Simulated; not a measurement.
# W$_{5}$S$_{10}$I: geometry relaxation (part 1 of 3)

System: W$_{5}$S$_{10}$I (slab, 16 atoms in the cell).
Method: DFT PBE+D3(BJ), scalar-relativistic, plane waves, PAW, spin-polarised.

The structure derives from an entry of the Crystallography Open Database. The input holds or restrains some coordinates. Forces given for the steps count only the free coordinates. It belongs to a series of runs on one base structure; here: I at a bridge W-S site, atoms relaxed.

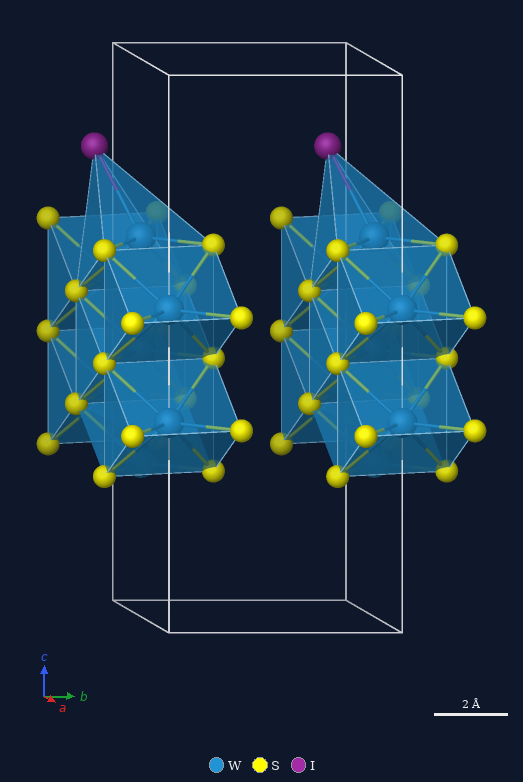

Figure 1. The starting structure (polyhedral view of the cell of the calculation, with the vacuum cut short, seen slightly off an axis; polyhedra are completed across the faces of the cell). An atom can appear more than once, as a periodic image.

The input:
```yaml
crystal:
  lattice:
    - [5.46981778, 0.0, 0.0]
    - [1.82327259, 6.16333, 0.0]
    - [0.0, 0.0, 26.5960016435]
  atoms:
    - { symbol: W, position: [0.5, 0.0, 0.3383967305] }
    - { symbol: S, position: [0.7497, 0.2509, 0.3383967305] }
    - { symbol: S, position: [0.919, 0.743, 0.3383967305] }
    - { symbol: W, position: [0.0, 0.0, 0.3977665723] }
    - { symbol: S, position: [0.2497, 0.2509, 0.3977665723] }
    - { symbol: S, position: [0.419, 0.743, 0.3977665723] }
    - { symbol: W, position: [0.5, 0.0, 0.4571364141] }
    - { symbol: S, position: [0.7497, 0.2509, 0.4571364141] }
    - { symbol: S, position: [0.919, 0.743, 0.4571364141] }
    - { symbol: W, position: [0.0, 0.0, 0.516506256] }
    - { symbol: S, position: [0.2497, 0.2509, 0.516506256] }
    - { symbol: S, position: [0.419, 0.743, 0.516506256] }
    - { symbol: W, position: [0.5, 0.0, 0.5758760978] }
    - { symbol: S, position: [0.7497, 0.2509, 0.5758760978] }
    - { symbol: S, position: [0.919, 0.743, 0.5758760978] }
    - { symbol: I, position: [0.2095, 0.8715, 0.6616032695], spin: 1.0 }
basis:
  ecutwfc: 420.0
  fft_grid_basis: typed
kpoints:
  mp_grid: { grid: [5, 4, 1] }
hamiltonian:
  xc: pbe
  dispersion: d3bj
  pseudopotentials: { kind: paw }
scf:
  occupations: { method: gaussian, width: 0.05 }
output:
  forces: true
  eigenvalues: true
  populations: true
efield:
  axis: 3
  dipole_correction: true
  ramp_width: 0.04
magnetization:
  spin_polarized: true
relax:
  adjacent_minimum: "off"
  f_tol: 0.04
  max_steps: 40
  constraints: [{ sites: [0, 1, 2, 3, 4, 5] }]
```

Launched with:
```bash
dft run input.yaml --threads 4 --pin off --max-ram 8847MiB --backend cpu --events-out ev --progress --plain --runs-dir out
```

Log:
```
Engine: dft, x86_64-unknown-linux-gnu
Pseudopotentials: kind: paw
Pseudopotential: W, paw, valence charge 14, recommended cutoff 420 eV (normal), W.paw
Pseudopotential: S, paw, valence charge 6, recommended cutoff 420 eV (normal), S.paw
Pseudopotential: I, paw, valence charge 17, recommended cutoff 420 eV (normal), I.paw
Functional definition: PBE
  parameter kappa = 0.804
  parameter beta = 0.06672455060314922
  exchange = pbe_x(kappa = kappa, mu = beta*pi^2/3)
  correlation = pbe_c(beta = beta)
Crystal: 16 atoms, lattice volume = 896.612 Å³
Basis set: ecut = 420 eV, 17475 PW (Γ), exchange–correlation on 80×90×360 points (8 copies of the dense FFT grid, shifted against one another)
Bands: 90, of which v1, the nominal top of the filled ones, is band 74 counted from 1 (73 counted from 0)
Symmetry: 1 space group operations
k-points: 11 of 20 (time reversal used)
Non-local potential: W, projectors of the file, l = 0: 3, l = 1: 2, l = 2: 2, l = 3: 1
Non-local potential: S, projectors of the file, l = 0: 2, l = 1: 2, l = 2: 2
Non-local potential: I, projectors of the file, l = 0: 2, l = 1: 2, l = 2: 2, l = 3: 2
PAW form: soft (Blöchl's): semilocal exchange-correlation on the pseudo side does not see the compensation charge
PAW one-centre angular grid: W, 590 points (default); XC on 64 Gauss nodes
PAW one-centre angular grid: S, 110 points (default); XC on 64 Gauss nodes
PAW one-centre angular grid: I, 590 points (default); XC on 64 Gauss nodes
Initial density: superposition of atomic densities (neutral atoms: chi_scale 0, normalization atom)
Starting moments: Σ|m| = 1 μB on 1 of 16 sites
Initial wavefunctions: pseudopotential atomic-orbital guess
Functional: x = pbe(κ = 0.804, μ = 0.2195149727645171), c = pbe(β = 0.06672455060314922)
SCF iter   1: F=—  HF=-68470.857984 eV  |F-HF|=—  |Δ(HF+E_count)|=         —  Δρ=1.65e-2 (↑1.65e-2 ↓1.63e-2)  dr2=2.15e1  dr2_m=4.51e-2  M=0.549 μB ∫|m|=0.655 μB  β_m=0.66  ethr=3.10e-3  p=0.000 e·Å  D=1.61e-7 V/Å  ΔV_dip=-0.00 eV  dr2_dipole=4.87e-1  V_vac-E_F(+/−)=5.92/5.92 eV  ⟨swp⟩=8.9  Hψ=9533  notcnv=0
Mixer restart at iter 1: flushing history
efield: sawtooth ramp at fractional position 0.9800 (placed from the atoms, in the widest stretch of the axis that holds none; the zero of the levels goes with the place), width 0.0400; the density the first Hamiltonian is built on has a dipole p = 0.000 e·Å; the dipole correction subtracts the counter field D = 1.61e-7 V/Å, which shifts the + side's vacuum level by -0.00 eV against the − side's; the planar-averaged density in the ramp window peaks in size at 1.5e-6 e/Å³
preconditioner: auto → LDOS  [metal: Δε(μ)=0.007 eV  Ē_g=8.032 eV  σ=0.050 eV  W_gap=0.08  n_scr=116 (ndim 8)  ℏωp=12.2 eV  f_vac=0.586  D(μ)=10.09/eV (n_scr^D=54)]
spin=Collinear: LDOS preconditioning applied to the charge; magnetization (m = ρ↑ − ρ↓) channel mixes plain (no charge-response kernel on spin).
SCF iter   2: F=—  HF=-68467.868136 eV  |F-HF|=—  |Δ(HF+E_count)|=    2.99e0  Δρ=9.91e-3 (↑9.90e-3 ↓9.91e-3)  dr2=7.21e0  dr2_m=1.01e-2  M=0.605 μB ∫|m|=0.687 μB  β_m=0.45  ethr=3.10e-3  p=-0.106 e·Å  D=-2.14e-2 V/Å  ΔV_dip=0.57 eV  dr2_dipole=1.73e-1  V_vac-E_F(+/−)=5.89/5.33 eV  ⟨swp⟩=3.0  Hψ=3342  notcnv=0  defer=236
density mixer auto → msr1: a metal under ldos (density of states about μ 0.64 of a free-electron gas's, 116 screened modes)
SCF iter   3: F=—  HF=-68466.892448 eV  |F-HF|=—  |Δ(HF+E_count)|=   9.76e-1  Δρ=3.61e-3 (↑3.61e-3 ↓3.60e-3)  dr2=5.14e-1  dr2_m=1.23e-3  M=0.610 μB ∫|m|=0.679 μB  β_m=0.56  ethr=3.10e-3  p=-0.222 e·Å  D=-4.47e-2 V/Å  ΔV_dip=1.19 eV  dr2_dipole=2.32e-2  V_vac-E_F(+/−)=5.78/4.59 eV  ⟨swp⟩=2.9  Hψ=2824  notcnv=0  defer=236
SCF iter   4: F=—  HF=-68466.896246 eV  |F-HF|=—  |Δ(HF+E_count)|=   3.80e-3  Δρ=1.67e-3 (↑1.66e-3 ↓1.67e-3)  dr2=2.00e-1  dr2_m=6.28e-4  M=0.584 μB ∫|m|=0.656 μB  β_m=0.64  ethr=3.50e-4  p=-0.203 e·Å  D=-4.09e-2 V/Å  ΔV_dip=1.09 eV  dr2_dipole=1.18e-3  V_vac-E_F(+/−)=5.66/4.57 eV  ⟨swp⟩=2.0  Hψ=2397  notcnv=0  defer=242
SCF iter   5: F=—  HF=-68466.883951 eV  |F-HF|=—  |Δ(HF+E_count)|=         —  Δρ=8.42e-4 (↑8.42e-4 ↓6.85e-4)  dr2=4.80e-2  dr2_m=6.83e-4  M=0.666 μB ∫|m|=0.725 μB  β_m=0.64  ethr=1.36e-4  p=-0.198 e·Å  D=-3.99e-2 V/Å  ΔV_dip=1.06 eV  dr2_dipole=9.28e-3  V_vac-E_F(+/−)=5.55/4.49 eV  ⟨swp⟩=2.4  Hψ=2759  notcnv=0  defer=242
SCF iter   6: F=—  HF=-68466.885051 eV  |F-HF|=—  |Δ(HF+E_count)|=   1.10e-3  Δρ=3.94e-4 (↑3.94e-4 ↓3.45e-4)  dr2=1.21e-2  dr2_m=1.66e-4  M=0.662 μB ∫|m|=0.730 μB  β_m=0.64  ethr=3.27e-5  p=-0.189 e·Å  D=-3.82e-2 V/Å  ΔV_dip=1.02 eV  dr2_dipole=1.93e-3  V_vac-E_F(+/−)=5.50/4.48 eV  ⟨swp⟩=2.0  Hψ=2741  notcnv=0  defer=242
SCF iter   7: F=—  HF=-68466.886109 eV  |F-HF|=—  |Δ(HF+E_count)|=   1.06e-3  Δρ=2.67e-4 (↑2.67e-4 ↓2.31e-4)  dr2=5.91e-3  dr2_m=8.54e-5  M=0.666 μB ∫|m|=0.738 μB  β_m=0.61  ethr=8.25e-6  p=-0.185 e·Å  D=-3.74e-2 V/Å  ΔV_dip=1.00 eV  dr2_dipole=1.03e-3  V_vac-E_F(+/−)=5.48/4.48 eV  ⟨swp⟩=2.0  Hψ=2812  notcnv=0  defer=242
SCF iter   8: F=—  HF=-68466.886223 eV  |F-HF|=—  |Δ(HF+E_count)|=   1.14e-4  Δρ=7.84e-5 (↑7.43e-5 ↓7.84e-5)  dr2=3.25e-4  dr2_m=1.79e-5  M=0.663 μB ∫|m|=0.745 μB  β_m=0.60  ethr=4.02e-6  p=-0.178 e·Å  D=-3.60e-2 V/Å  ΔV_dip=0.96 eV  dr2_dipole=8.91e-6  V_vac-E_F(+/−)=5.44/4.49 eV  ⟨swp⟩=2.0  Hψ=2656  notcnv=0  defer=242
SCF iter   9: F=—  HF=-68466.886263 eV  |F-HF|=—  |Δ(HF+E_count)|=   3.96e-5  Δρ=5.32e-5 (↑5.32e-5 ↓4.20e-5)  dr2=6.19e-5  dr2_m=1.02e-5  M=0.663 μB ∫|m|=0.748 μB  β_m=0.63  ethr=2.21e-7  p=-0.178 e·Å  D=-3.59e-2 V/Å  ΔV_dip=0.95 eV  dr2_dipole=8.40e-7  V_vac-E_F(+/−)=5.44/4.48 eV  ⟨swp⟩=2.0  Hψ=2865  notcnv=0  defer=242
SCF iter  10: F=—  HF=-68466.886304 eV  |F-HF|=—  |Δ(HF+E_count)|=   4.07e-5  Δρ=2.69e-5 (↑2.69e-5 ↓2.49e-5)  dr2=2.43e-5  dr2_m=3.82e-6  M=0.663 μB ∫|m|=0.751 μB  β_m=0.65  ethr=4.21e-8  p=-0.177 e·Å  D=-3.57e-2 V/Å  ΔV_dip=0.95 eV  dr2_dipole=8.25e-7  V_vac-E_F(+/−)=5.43/4.49 eV  ⟨swp⟩=2.0  Hψ=2989  notcnv=0  defer=242
SCF iter  11: F=—  HF=-68466.886312 eV  |F-HF|=—  |Δ(HF+E_count)|=   8.38e-6  Δρ=1.77e-5 (↑1.77e-5 ↓1.42e-5)  dr2=4.85e-6  dr2_m=1.74e-6  M=0.664 μB ∫|m|=0.754 μB  β_m=0.72  ethr=1.65e-8  p=-0.177 e·Å  D=-3.57e-2 V/Å  ΔV_dip=0.95 eV  dr2_dipole=4.54e-7  V_vac-E_F(+/−)=5.43/4.49 eV  ⟨swp⟩=2.0  Hψ=3233  notcnv=0  defer=242
SCF iter  12: F=—  HF=-68466.886316 eV  |F-HF|=—  |Δ(HF+E_count)|=   4.56e-6  Δρ=9.78e-6 (↑9.78e-6 ↓9.59e-6)  dr2=1.17e-6  dr2_m=6.63e-7  M=0.665 μB ∫|m|=0.756 μB  β_m=0.76  ethr=3.30e-9  p=-0.177 e·Å  D=-3.56e-2 V/Å  ΔV_dip=0.95 eV  dr2_dipole=2.61e-9  V_vac-E_F(+/−)=5.43/4.49 eV  ⟨swp⟩=2.0  Hψ=3384  notcnv=0  defer=242
SCF iter  13: F=—  HF=-68466.886318 eV  |F-HF|=—  |Δ(HF+E_count)|=   1.70e-6  Δρ=5.87e-6 (↑5.87e-6 ↓5.18e-6)  dr2=5.95e-7  dr2_m=1.97e-7  M=0.665 μB ∫|m|=0.759 μB  β_m=0.76  ethr=7.98e-10  p=-0.176 e·Å  D=-3.56e-2 V/Å  ΔV_dip=0.95 eV  dr2_dipole=1.41e-8  V_vac-E_F(+/−)=5.43/4.49 eV  ⟨swp⟩=2.7  Hψ=3648  notcnv=0  defer=242
SCF iter  14: F=-68466.886319 eV  HF=-68466.886319 eV  |F-HF|=8.87e-8  |Δ(HF+E_count)|=   6.90e-7  Δρ=2.54e-6 (↑2.12e-6 ↓2.54e-6)  dr2=2.31e-7  dr2_m=2.78e-8  M=0.666 μB ∫|m|=0.760 μB  ethr=4.05e-10  p=-0.177 e·Å  D=-3.56e-2 V/Å  ΔV_dip=0.95 eV  dr2_dipole=2.71e-9  V_vac-E_F(+/−)=5.43/4.49 eV  ⟨swp⟩=11.0  Hψ=9414  notcnv=0
SCF 1 converged in 14 iterations: F = -68466.886319 eV  dr2 = 2.31e-7
  greatest PAW one-centre occupation: 1.000 electrons in one spin orbital (limit 2), on the W atom at site 12 (counted from 0), in its partial waves of l = 0
relax step   1: F+E_penalty+E_count = -68466.88631878 eV  Δ(F+E_penalty+E_count) = +0.000e0 eV  max|allowed force component| = 1.721e0 eV/Å  Δτ_max = 0.0000 Å  (14 SCF iters, dr2 threshold 4.00e-5 eV, accepted)
Initial density: handed on by an earlier stage of this run
Starting moments: Σ|m| = 1 μB on 1 of 16 sites; this step starts from the density that it was given
Initial wavefunctions: those handed on with the density
iter 1 solved again at ethr=1.24e-4 eV; its pass at ethr=3.10e-3 eV (dr2=1.82e-1 eV) is discarded
SCF iter   1: F=—  HF=-68467.428118 eV  |F-HF|=—  |Δ(HF+E_count)|=         —  Δρ=4.33e-3 (↑3.64e-3 ↓4.33e-3)  dr2=1.94e-1  dr2_m=1.08e-1  M=0.608 μB ∫|m|=0.719 μB  β_m=1.00  ethr=1.24e-4  p=-0.177 e·Å  D=-3.56e-2 V/Å  ΔV_dip=0.95 eV  dr2_dipole=1.55e-3  V_vac-E_F(+/−)=5.45/4.50 eV  ⟨swp⟩=1.7  Hψ=6381  notcnv=0  defer=242
efield: sawtooth ramp at fractional position 0.9800 (handed on by an earlier solve), width 0.0400; the density the first Hamiltonian is built on has a dipole p = -0.177 e·Å; the dipole correction subtracts the counter field D = -3.56e-2 V/Å, which shifts the + side's vacuum level by +0.95 eV against the − side's; the planar-averaged density in the ramp window peaks in size at 1.8e-6 e/Å³
preconditioner: auto → LDOS  [metal: Δε(μ)=0.037 eV  Ē_g=7.540 eV  σ=0.050 eV  W_gap=0.40  n_scr=116 (ndim 8)  ℏωp=12.2 eV  f_vac=0.596  D(μ)=6.95/eV (n_scr^D=20)]
spin=Collinear: LDOS preconditioning applied to the charge; magnetization (m = ρ↑ − ρ↓) channel mixes plain (no charge-response kernel on spin).
SCF iter   2: F=—  HF=-68467.483510 eV  |F-HF|=—  |Δ(HF+E_count)|=   5.54e-2  Δρ=1.08e-3 (↑1.07e-3 ↓1.08e-3)  dr2=5.45e-2  dr2_m=6.48e-4  M=0.580 μB ∫|m|=0.683 μB  β_m=0.32  ethr=1.24e-4  p=-0.168 e·Å  D=-3.39e-2 V/Å  ΔV_dip=0.90 eV  dr2_dipole=1.51e-3  V_vac-E_F(+/−)=5.41/4.51 eV  ⟨swp⟩=2.0  Hψ=3316  notcnv=0  defer=242
density mixer auto → msr1: a metal under ldos (density of states about μ 0.84 of a free-electron gas's, 116 screened modes)
SCF iter   3: F=—  HF=-68467.479415 eV  |F-HF|=—  |Δ(HF+E_count)|=   4.10e-3  Δρ=8.21e-4 (↑8.21e-4 ↓7.63e-4)  dr2=1.71e-2  dr2_m=1.94e-3  M=0.567 μB ∫|m|=0.675 μB  β_m=0.62  ethr=3.71e-5  p=-0.162 e·Å  D=-3.26e-2 V/Å  ΔV_dip=0.87 eV  dr2_dipole=1.19e-3  V_vac-E_F(+/−)=5.38/4.51 eV  ⟨swp⟩=1.7  Hψ=2018  notcnv=0  defer=242
SCF iter   4: F=—  HF=-68467.480733 eV  |F-HF|=—  |Δ(HF+E_count)|=   1.32e-3  Δρ=1.81e-4 (↑1.81e-4 ↓1.80e-4)  dr2=2.34e-3  dr2_m=3.78e-5  M=0.543 μB ∫|m|=0.660 μB  β_m=0.63  ethr=1.16e-5  p=-0.152 e·Å  D=-3.06e-2 V/Å  ΔV_dip=0.81 eV  dr2_dipole=1.79e-5  V_vac-E_F(+/−)=5.34/4.53 eV  ⟨swp⟩=2.0  Hψ=2883  notcnv=0  defer=242
SCF iter   5: F=—  HF=-68467.480750 eV  |F-HF|=—  |Δ(HF+E_count)|=   1.75e-5  Δρ=1.24e-4 (↑1.24e-4 ↓1.16e-4)  dr2=9.69e-4  dr2_m=2.45e-5  M=0.535 μB ∫|m|=0.654 μB  β_m=0.60  ethr=1.59e-6  p=-0.152 e·Å  D=-3.06e-2 V/Å  ΔV_dip=0.81 eV  dr2_dipole=4.12e-5  V_vac-E_F(+/−)=5.34/4.52 eV  ⟨swp⟩=2.0  Hψ=2741  notcnv=0  defer=242
SCF iter   6: F=—  HF=-68467.480755 eV  |F-HF|=—  |Δ(HF+E_count)|=   5.29e-6  Δρ=6.00e-5 (↑5.88e-5 ↓6.00e-5)  dr2=1.52e-4  dr2_m=8.66e-6  M=0.529 μB ∫|m|=0.649 μB  β_m=0.71  ethr=6.59e-7  p=-0.151 e·Å  D=-3.04e-2 V/Å  ΔV_dip=0.81 eV  dr2_dipole=2.13e-5  V_vac-E_F(+/−)=5.33/4.52 eV  ⟨swp⟩=2.4  Hψ=2842  notcnv=0  defer=242
iter 7 did not close the SCF: its close was put off for a magnetic moment that had not settled (scf_convergence_deferred on its scf_iter line)
SCF iter   7: F=-68467.480756 eV  HF=-68467.480794 eV  |F-HF|=3.82e-5  |Δ(HF+E_count)|=   3.86e-5  Δρ=4.08e-5 (↑3.47e-5 ↓4.08e-5)  dr2=5.89e-5  dr2_m=6.03e-6  M=0.516 μB ∫|m|=0.638 μB  β_m=0.71  ethr=6.80e-8  p=-0.150 e·Å  D=-3.02e-2 V/Å  ΔV_dip=0.80 eV  dr2_dipole=7.33e-7  V_vac-E_F(+/−)=5.33/4.52 eV  ⟨swp⟩=11.4  Hψ=10430  notcnv=0
iter 8 did not close the SCF: its close was put off for a magnetic moment that had not settled (scf_convergence_deferred on its scf_iter line)
SCF iter   8: F=-68467.480800 eV  HF=-68467.480810 eV  |F-HF|=1.07e-5  |Δ(HF+E_count)|=   1.64e-5  Δρ=2.72e-5 (↑2.34e-5 ↓2.72e-5)  dr2=1.66e-5  dr2_m=4.25e-6  M=0.506 μB ∫|m|=0.628 μB  β_m=0.86  ethr=4.01e-8  p=-0.149 e·Å  D=-3.02e-2 V/Å  ΔV_dip=0.80 eV  dr2_dipole=3.08e-6  V_vac-E_F(+/−)=5.33/4.52 eV  ⟨swp⟩=4.0  Hψ=6790  notcnv=0
iter 9 did not close the SCF: its close was put off for a magnetic moment that had not settled (scf_convergence_deferred on its scf_iter line)
SCF iter   9: F=-68467.480806 eV  HF=-68467.480825 eV  |F-HF|=1.83e-5  |Δ(HF+E_count)|=   1.44e-5  Δρ=2.22e-5 (↑2.22e-5 ↓2.13e-5)  dr2=2.21e-5  dr2_m=2.41e-6  M=0.498 μB ∫|m|=0.619 μB  β_m=0.84  ethr=1.13e-8  p=-0.149 e·Å  D=-3.02e-2 V/Å  ΔV_dip=0.80 eV  dr2_dipole=1.70e-6  V_vac-E_F(+/−)=5.33/4.53 eV  ⟨swp⟩=3.1  Hψ=6477  notcnv=0
iter 10 did not close the SCF: its close was put off for a magnetic moment that had not settled (scf_convergence_deferred on its scf_iter line)
SCF iter  10: F=-68467.480831 eV  HF=-68467.480832 eV  |F-HF|=1.34e-6  |Δ(HF+E_count)|=   7.30e-6  Δρ=1.44e-5 (↑1.44e-5 ↓1.29e-5)  dr2=4.31e-6  dr2_m=1.05e-6  M=0.489 μB ∫|m|=0.609 μB  β_m=0.92  ethr=1.13e-8  p=-0.150 e·Å  D=-3.02e-2 V/Å  ΔV_dip=0.80 eV  dr2_dipole=2.40e-7  V_vac-E_F(+/−)=5.33/4.52 eV  ⟨swp⟩=3.7  Hψ=6753  notcnv=0
iter 11 did not close the SCF: its close was put off for a magnetic moment that had not settled (scf_convergence_deferred on its scf_iter line)
SCF iter  11: F=-68467.480835 eV  HF=-68467.480839 eV  |F-HF|=3.10e-6  |Δ(HF+E_count)|=   6.58e-6  Δρ=1.09e-5 (↑1.09e-5 ↓9.70e-6)  dr2=4.62e-6  dr2_m=3.48e-7  M=0.480 μB ∫|m|=0.598 μB  β_m=0.79  ethr=2.93e-9  p=-0.150 e·Å  D=-3.03e-2 V/Å  ΔV_dip=0.80 eV  dr2_dipole=1.25e-8  V_vac-E_F(+/−)=5.33/4.52 eV  ⟨swp⟩=3.0  Hψ=6726  notcnv=0
SCF iter  12: F=-68467.480839 eV  HF=-68467.480840 eV  |F-HF|=8.42e-7  |Δ(HF+E_count)|=   1.81e-6  Δρ=5.84e-6 (↑5.84e-6 ↓5.66e-6)  dr2=1.50e-6  dr2_m=1.44e-7  M=0.474 μB ∫|m|=0.590 μB  ethr=2.93e-9  p=-0.150 e·Å  D=-3.03e-2 V/Å  ΔV_dip=0.81 eV  dr2_dipole=2.60e-8  V_vac-E_F(+/−)=5.33/4.52 eV  ⟨swp⟩=3.0  Hψ=6495  notcnv=0
SCF 2 converged in 12 iterations: F = -68467.480839 eV  dr2 = 1.50e-6
[... from here on the iterations of each SCF are left out, up to the last one ...]
relax step   2: F+E_penalty+E_count = -68467.48083950 eV  Δ(F+E_penalty+E_count) = -5.945e-1 eV  max|allowed force component| = 1.521e0 eV/Å  Δτ_max = 0.1950 Å  (12 SCF iters, dr2 threshold 1.00e-4 eV, accepted)
[... from here on the SCF iterations and repeated set-up lines of each step are left out, up to the last step ...]
SCF 3 converged in 16 iterations: F = -68467.816502 eV  dr2 = 9.63e-7
relax step   3: F+E_penalty+E_count = -68467.81650230 eV  Δ(F+E_penalty+E_count) = -3.357e-1 eV  max|allowed force component| = 8.856e-1 eV/Å  Δτ_max = 0.1960 Å  (16 SCF iters, dr2 threshold 1.00e-4 eV, accepted)
SCF 4 converged in 8 iterations: F = -68467.971357 eV  dr2 = 9.88e-6
relax step   4: F+E_penalty+E_count = -68467.97135726 eV  Δ(F+E_penalty+E_count) = -1.549e-1 eV  max|allowed force component| = 3.478e-1 eV/Å  Δτ_max = 0.1949 Å  (8 SCF iters, dr2 threshold 1.00e-4 eV, accepted)
SCF 5 converged in 9 iterations: F = -68468.039204 eV  dr2 = 3.65e-7
```

The PBE+D3(BJ) relaxation behind this (16 atoms in its input) took 6.4 min of wall time on 4 threads of Intel Xeon 6975P-C (Granite Rapids), with a peak memory of 2.9 GiB. The host was shared, and the program was a development build.
